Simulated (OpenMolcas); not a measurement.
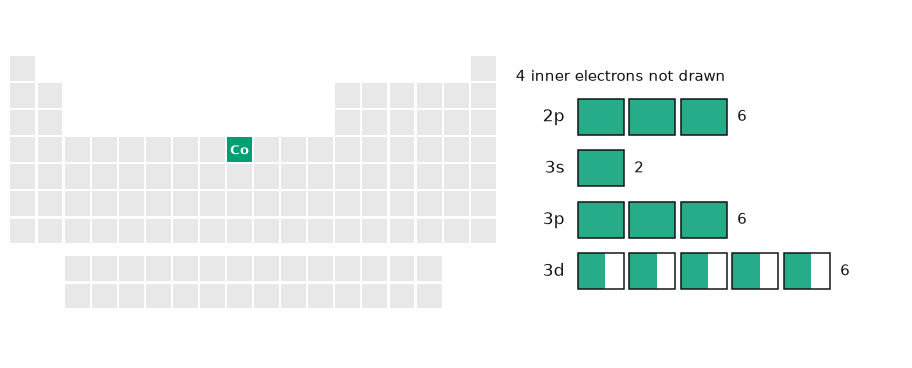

Left, the place of cobalt in the periodic table; right, the outer shells of the leading configuration of the lowest level: a box for each of the 2l + 1 orbitals, shaded by the share of the shell that is filled, with the electron count at the right.

**Run report: Co³⁺, multiconfigurational calculation (part 1 of 2)**

System: Co³⁺, among 6 point charges of −2.2 e at 2.07 Å, trigonal prism (D3h), axial distortion 0.88, whose field is part of the energies.
Method: state-averaged CASSCF, active space 6 electrons in the shell 3d, basis ANO-RCC-VDZP, DKH2 scalar Hamiltonian, spin-orbit coupling by RASSI with atomic mean-field integrals (OpenMolcas).

Input:
```
&GATEWAY
Coord
1

Co 0.0 0.0 0.0
Basis=ANO-RCC-VDZP
Group=NoSym
NoMove
AngMom=0.0 0.0 0.0
AMFI
XField
6 Angstrom 0
1.417223 0.000000 1.508767 -2.200000
-0.708612 1.227351 1.508767 -2.200000
-0.708612 -1.227351 1.508767 -2.200000
1.417223 0.000000 -1.508767 -2.200000
-0.708612 1.227351 -1.508767 -2.200000
-0.708612 -1.227351 -1.508767 -2.200000
&SEWARD
&RASSCF
FileOrb=start.orb
Symmetry=1
Spin=5
nActEl=6 0 0
Inactive=9
Ras2=5
CIRoot=5 5 1
SDav=5
CIMx=300
Iter=120 100
PrWF=0.3
OrbListing=Nothing
MaxOrb=0
>>> COPY $Project.JobIph JOB001
&RASSCF
FileOrb=start.orb
Symmetry=1
Spin=3
nActEl=6 0 0
Inactive=9
Ras2=5
CIRoot=45 45 1
SDav=45
CIMx=300
Iter=120 100
PrWF=0.3
OrbListing=Nothing
MaxOrb=0
>>> COPY $Project.JobIph JOB002
&RASSCF
FileOrb=start.orb
Symmetry=1
Spin=1
nActEl=6 0 0
Inactive=9
Ras2=5
CIRoot=50 50 1
SDav=50
CIMx=300
Iter=120 100
PrWF=0.3
OrbListing=Nothing
MaxOrb=0
>>> COPY $Project.JobIph JOB003
&RASSI
NrOfJobIphs=3 5 45 50
1 2 3 4 5
1 2 3 4 5 6 7 8 9 10 11 12 13 14 15 16 17 18 19 20 21 22 23 24 25 26 27
28 29 30 31 32 33 34 35 36 37 38 39 40 41 42 43 44 45
1 2 3 4 5 6 7 8 9 10 11 12 13 14 15 16 17 18 19 20 21 22 23 24 25 26 27
28 29 30 31 32 33 34 35 36 37 38 39 40 41 42 43 44 45 46 47 48 49 50
IphNames
JOB001
JOB002
JOB003
EJob
SpinOrbit
DIPRint=1.0
SOCoupling=1000.0
Subsets=2
Property=9
'ANGMOM' 1 'ANGMOM' 2 'ANGMOM' 3 'MLTPL  1' 1 'MLTPL  1' 2 'MLTPL  1' 3
'AMFI' 1 'AMFI' 2 'AMFI' 3
SOProperty=3
'ANGMOM' 1 'ANGMOM' 2 'ANGMOM' 3
```

The file start.orb holds starting orbitals from an earlier step. A driver script formed the levels outside the program, from RASSI's spin-orbit matrix and the active-space energies, averaged over the components of each term or state.

Hardware: 1 thread of Arm Neoverse V2, 24 GiB of memory available, shared host.

Run as:
```bash
OMP_NUM_THREADS=1 MOLCAS_MEM=1689 MOLCAS_PROJECT=a pymolcas a.inp > a.log  # once for each step of the input, in one work folder
```

Log (extracts):
```
--- SEWARD ---
Basis set label: CO.ANO-RCC...5S4P2D1F.

      Electronic valence basis set:
      ------------------
      Associated Effective Charge  27.000000 au
      Associated Actual Charge     27.000000 au
      Nuclear Model: Point charge

      Shell  nPrim  nBasis  Cartesian Spherical Contaminant
         s      21       5        X
         p      15       4        X
         d      10       2                 X
         f       6       1                 X
                  Relativistic Douglas-Kroll-Hess integrals:
                    - DKH order of Hamiltonian: 2
                    - DKH order of Properties : 0
                  Atomic mean-field integrals
--- RASSCF ---
Wave function specifications:
      -----------------------------

      Number of closed shell electrons          18
      Number of electrons in active shells       6
      Max number of holes in RAS1 space          0
      Max nr of electrons in RAS3 space          0
      Number of inactive orbitals                9
      Number of active orbitals                  5
      Number of secondary orbitals              20
      Spin quantum number                      2.0
      State symmetry                             1
Orbital specifications:
      -----------------------

      Symmetry species                           1
                                                 a
      Frozen orbitals                            0
      Inactive orbitals                          9
      Active orbitals                            5
      RAS1 orbitals                              0
      RAS2 orbitals                              5
      RAS3 orbitals                              0
      Secondary orbitals                        20
      Deleted orbitals                           0
      Number of basis functions                 34
      Number of CSFs                             5
      Number of root(s) required                 5
      Iter CI   SX   CI       RASSCF       Energy    max ROT     max BLB   max BLB  Level Ln srch  Step   QN
          iter iter root      energy       change     param      element    value   shift minimum  type update
 Nr of preliminary CI iterations:   1
      Total energies have been shifted. Add                -1000.00 au
        1   1    8    0  -399.63703886    0.00E+00   1.59E-01*  13  26 1  5.05E-01*  0.32   0.00    SX    NO
        2   1    8    0  -399.94246103   -3.05E-01* -3.76E-02    8  21 1  3.04E-01*  0.73   0.00    SX    NO
        3   1    8    0  -399.97388928   -3.14E-02* -1.62E-02    9  22 1 -5.17E-02*  0.59   0.00    SX    NO
        4   1    7    0  -399.97694350   -3.05E-03* -1.45E-02    8  21 1  2.86E-02*  0.64   0.00    SX    NO
        5   1    7    0  -399.97750888   -5.65E-04*  1.19E-02    9  22 1 -8.46E-03*  0.62   0.92    QN   YES
        6   1    7    0  -399.97769077   -1.82E-04*  1.72E-02    9  22 1 -4.77E-03*  0.62   2.50    LS   YES
        7   1    6    0  -399.97782023   -1.29E-04*  1.44E-02   12  16 1 -2.58E-03*  0.62   1.34    QN   YES
        8   1    6    0  -399.97787538   -5.51E-05*  7.10E-03   12  15 1 -1.92E-03*  0.62   1.50    LS   YES
        9   1    6    0  -399.97788233   -6.95E-06*  1.68E-03   12  15 1 -2.08E-03*  0.62   1.01    QN   YES
       10   1    6    0  -399.97789021   -7.88E-06*  8.52E-04   12  15 1 -7.82E-04*  0.62   1.51    LS   YES
       11   1    5    0  -399.97789122   -1.01E-06*  1.38E-04    8  21 1  5.03E-04*  0.62   1.00    QN   YES
       12   1    5    0  -399.97789140   -1.76E-07*  6.66E-05    7  20 1  1.29E-04*  0.62   1.48    LS   YES
       13   1    5    0  -399.97789142   -2.09E-08* -4.32E-05    9  22 1 -5.32E-05   0.62   1.00    QN   YES
       14   1    4    0  -399.97789142   -1.99E-09  -4.42E-06    8  21 1 -8.63E-06   0.62   1.19    QN   YES
      Convergence after 14 iterations
       15   1    4    0  -399.97789142   -1.23E-10  -4.42E-06   14  27 1 -1.86E-06   0.62   1.19    QN   YES
      Natural orbitals and occupation numbers for root  1
      sym 1:   1.000000   1.000000   1.000000   1.000000   2.000000
      Natural orbitals and occupation numbers for root  2
      sym 1:   2.000000   1.000000   1.000000   1.000000   1.000000
      Natural orbitals and occupation numbers for root  3
      sym 1:   1.000000   1.000000   2.000000   1.000000   1.000000
::    RASSCF root number  1 Total energy:  -1400.00126508
::    RASSCF root number  2 Total energy:  -1400.00126508
::    RASSCF root number  3 Total energy:  -1399.96654349
::    RASSCF root number  4 Total energy:  -1399.96019174
::    RASSCF root number  5 Total energy:  -1399.96019171
--- RASSCF ---
Wave function specifications:
      -----------------------------

      Number of closed shell electrons          18
      Number of electrons in active shells       6
      Max number of holes in RAS1 space          0
      Max nr of electrons in RAS3 space          0
      Number of inactive orbitals                9
      Number of active orbitals                  5
      Number of secondary orbitals              20
      Spin quantum number                      1.0
      State symmetry                             1
Orbital specifications:
      -----------------------

      Symmetry species                           1
                                                 a
      Frozen orbitals                            0
      Inactive orbitals                          9
      Active orbitals                            5
      RAS1 orbitals                              0
      RAS2 orbitals                              5
      RAS3 orbitals                              0
      Secondary orbitals                        20
      Deleted orbitals                           0
      Number of basis functions                 34
      Number of CSFs                            45
      Number of root(s) required                45
      Iter CI   SX   CI       RASSCF       Energy    max ROT     max BLB   max BLB  Level Ln srch  Step   QN
          iter iter root      energy       change     param      element    value   shift minimum  type update
 Nr of preliminary CI iterations:   1
      Total energies have been shifted. Add                -1000.00 au
        1   1    7    0  -399.79960907    0.00E+00   1.03E-02   13  26 1 -2.22E-02*  0.61   0.00    SX    NO
        2   1    7    0  -399.80042782   -8.19E-04* -5.53E-03    9  22 1 -1.69E-02*  0.59   0.00    SX    NO
        3   1    7    0  -399.80055732   -1.30E-04*  5.99E-03   12  16 1 -3.49E-03*  0.59   0.00    SX    NO
        4   1    7    0  -399.80060511   -4.78E-05* -4.63E-03   12  16 1 -2.64E-03*  0.59   0.00    SX    NO
        5   1    6    0  -399.80063479   -2.97E-05* -2.37E-02   12  16 1 -2.37E-03*  0.59   2.50    QN   YES
        6   1    6    0  -399.80070931   -7.45E-05*  4.10E-03    8  20 1  1.77E-03*  0.58   1.15    QN   YES
        7   1    6    0  -399.80071218   -2.86E-06*  1.95E-04    8  20 1  5.06E-04*  0.58   1.13    QN   YES
        8   1    5    0  -399.80071238   -2.02E-07* -9.99E-05   12  15 1 -8.23E-05   0.58   1.27    QN   YES
        9   1    5    0  -399.80071240   -1.82E-08*  1.92E-05    8  20 1 -2.57E-05   0.58   1.12    QN   YES
       10   1    4    0  -399.80071240   -1.07E-09   7.39E-06    8  20 1 -1.12E-05   0.58   1.36    QN   YES
      Convergence after 10 iterations
       11   1    4    0  -399.80071240   -1.31E-10   7.39E-06    8  17 1  7.83E-07   0.58   1.36    QN   YES
      Natural orbitals and occupation numbers for root  1
      sym 1:   1.454631   0.770268   1.550196   0.770260   1.454645
      Natural orbitals and occupation numbers for root  2
      sym 1:   1.454684   0.770273   1.550102   0.770267   1.454674
      Natural orbitals and occupation numbers for root  3
      sym 1:   1.715940   0.587277   1.539959   0.853468   1.303357
::    RASSCF root number  1 Total energy:  -1399.87779263
::    RASSCF root number  2 Total energy:  -1399.87777772
::    RASSCF root number  3 Total energy:  -1399.87730247
::    RASSCF root number  4 Total energy:  -1399.87730246
::    RASSCF root number  5 Total energy:  -1399.87585610
::    RASSCF root number  6 Total energy:  -1399.87585610
::    RASSCF root number  7 Total energy:  -1399.87249104
::    RASSCF root number  8 Total energy:  -1399.87107026
::    RASSCF root number  9 Total energy:  -1399.87107026
::    RASSCF root number 10 Total energy:  -1399.85415439
::    RASSCF root number 11 Total energy:  -1399.85415439
::    RASSCF root number 12 Total energy:  -1399.85345566
::    RASSCF root number 13 Total energy:  -1399.85345566
::    RASSCF root number 14 Total energy:  -1399.85227946
::    RASSCF root number 15 Total energy:  -1399.85019332
::    RASSCF root number 16 Total energy:  -1399.85015900
::    RASSCF root number 17 Total energy:  -1399.84709325
::    RASSCF root number 18 Total energy:  -1399.84709325
::    RASSCF root number 19 Total energy:  -1399.84310487
::    RASSCF root number 20 Total energy:  -1399.84310486
::    RASSCF root number 21 Total energy:  -1399.83951364
::    RASSCF root number 22 Total energy:  -1399.83304200
::    RASSCF root number 23 Total energy:  -1399.83290897
::    RASSCF root number 24 Total energy:  -1399.83290897
::    RASSCF root number 25 Total energy:  -1399.83112681
::    RASSCF root number 26 Total energy:  -1399.83112681
::    RASSCF root number 27 Total energy:  -1399.82883302
::    RASSCF root number 28 Total energy:  -1399.82883301
::    RASSCF root number 29 Total energy:  -1399.81951324
::    RASSCF root number 30 Total energy:  -1399.81946868
--- RASSCF ---
Wave function specifications:
      -----------------------------

      Number of closed shell electrons          18
      Number of electrons in active shells       6
      Max number of holes in RAS1 space          0
      Max nr of electrons in RAS3 space          0
      Number of inactive orbitals                9
      Number of active orbitals                  5
      Number of secondary orbitals              20
      Spin quantum number                      0.0
      State symmetry                             1
Orbital specifications:
      -----------------------

      Symmetry species                           1
                                                 a
      Frozen orbitals                            0
      Inactive orbitals                          9
      Active orbitals                            5
      RAS1 orbitals                              0
      RAS2 orbitals                              5
      RAS3 orbitals                              0
      Secondary orbitals                        20
      Deleted orbitals                           0
      Number of basis functions                 34
      Number of CSFs                            50
      Number of root(s) required                50
      Iter CI   SX   CI       RASSCF       Energy    max ROT     max BLB   max BLB  Level Ln srch  Step   QN
          iter iter root      energy       change     param      element    value   shift minimum  type update
 Nr of preliminary CI iterations:   1
      Total energies have been shifted. Add                -1000.00 au
        1   1    7    0  -399.71273481    0.00E+00   5.75E-03   13  26 1 -1.03E-02*  0.58   0.00    SX    NO
        2   1    7    0  -399.71296102   -2.26E-04* -2.96E-03    9  22 1 -9.10E-03*  0.56   0.00    SX    NO
        3   1    6    0  -399.71301087   -4.99E-05*  3.34E-03   12  16 1 -1.90E-03*  0.56   0.00    SX    NO
        4   1    6    0  -399.71303539   -2.45E-05* -2.56E-03    9  22 1 -1.55E-03*  0.56   0.00    SX    NO
        5   1    6    0  -399.71305210   -1.67E-05* -1.52E-02   12  16 1 -1.31E-03*  0.56   2.50    QN   YES
        6   1    6    0  -399.71309806   -4.60E-05*  8.83E-04    8  20 1  7.97E-04*  0.55   1.05    QN   YES
        7   1    5    0  -399.71309847   -4.06E-07*  4.24E-05    8  20 1  1.93E-04*  0.55   1.20    QN   YES
        8   1    5    0  -399.71309850   -3.38E-08* -2.42E-05   12  15 1 -1.54E-05   0.55   1.13    QN   YES
        9   1    4    0  -399.71309850   -1.43E-09   5.40E-06    7  21 1 -9.33E-06   0.55   1.28    QN   YES
      Convergence after  9 iterations
       10   1    4    0  -399.71309850   -1.77E-10   5.40E-06    7  21 1 -2.30E-06   0.55   1.28    QN   YES
      Natural orbitals and occupation numbers for root  1
      sym 1:   0.572316   0.572316   1.597976   1.628696   1.628696
      Natural orbitals and occupation numbers for root  2
      sym 1:   0.599935   0.927087   1.089310   1.818025   1.565643
      Natural orbitals and occupation numbers for root  3
      sym 1:   0.927088   0.599935   1.089263   1.817936   1.565778
::    RASSCF root number  1 Total energy:  -1399.82860460
::    RASSCF root number  2 Total energy:  -1399.82572107
::    RASSCF root number  3 Total energy:  -1399.82572106
::    RASSCF root number  4 Total energy:  -1399.81900773
::    RASSCF root number  5 Total energy:  -1399.81900773
::    RASSCF root number  6 Total energy:  -1399.81692712
::    RASSCF root number  7 Total energy:  -1399.81692097
::    RASSCF root number  8 Total energy:  -1399.81188785
::    RASSCF root number  9 Total energy:  -1399.81188785
::    RASSCF root number 10 Total energy:  -1399.79894356
::    RASSCF root number 11 Total energy:  -1399.79781356
::    RASSCF root number 12 Total energy:  -1399.79781355
::    RASSCF root number 13 Total energy:  -1399.79581666
::    RASSCF root number 14 Total energy:  -1399.79579091
::    RASSCF root number 15 Total energy:  -1399.79364425
::    RASSCF root number 16 Total energy:  -1399.79364413
::    RASSCF root number 17 Total energy:  -1399.79069666
::    RASSCF root number 18 Total energy:  -1399.79069666
::    RASSCF root number 19 Total energy:  -1399.78964118
::    RASSCF root number 20 Total energy:  -1399.78964118
::    RASSCF root number 21 Total energy:  -1399.78343590
::    RASSCF root number 22 Total energy:  -1399.78343590
::    RASSCF root number 23 Total energy:  -1399.76978916
::    RASSCF root number 24 Total energy:  -1399.75309427
::    RASSCF root number 25 Total energy:  -1399.75309425
::    RASSCF root number 26 Total energy:  -1399.75076212
::    RASSCF root number 27 Total energy:  -1399.75035079
::    RASSCF root number 28 Total energy:  -1399.75035079
::    RASSCF root number 29 Total energy:  -1399.73684677
::    RASSCF root number 30 Total energy:  -1399.72971994
```

(Continued in part 2.) Outcome of the run: converged.

The OpenMolcas run behind this took 23 s of wall time on one thread of Arm Neoverse V2. The machine was shared with other jobs, which can slow a run.
